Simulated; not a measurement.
# Relaxation around P on the S site in ZnS

P on the S site in ZnS, a crystal with space group F4̄3m: charge state +1, in a supercell of 54 atoms. The atoms were relaxed with r²SCAN.

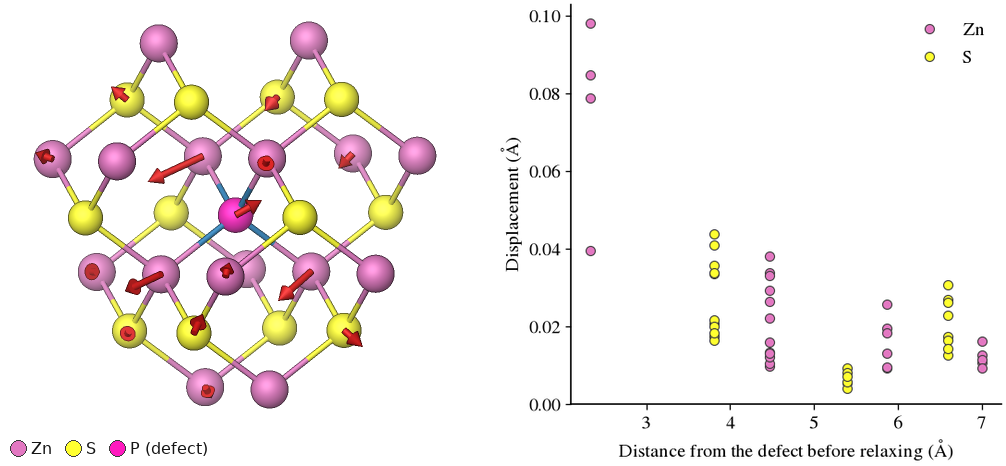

Left: the surroundings of the defect before relaxing, with arrows 15 times as long as the displacements. Right: how far each other atom moves.

The nearest neighbours of the P atom are four Zn. Some of them move toward it and others away: Zn from 2.33 Å to 2.27–2.42 Å. Most of their motion is sideways. The largest displacement of another atom is 0.10 Å; beyond 5.7 Å, half the shortest distance between a defect and its periodic image, no atom moves by more than 0.04 Å.

Run time: 14 min on 4 threads of Arm Neoverse V1, shared host (relaxation of atoms, r2SCAN, Zn27PS26, 54 atoms, charge +1, k-mesh 1×1×1, cutoff 500 eV).
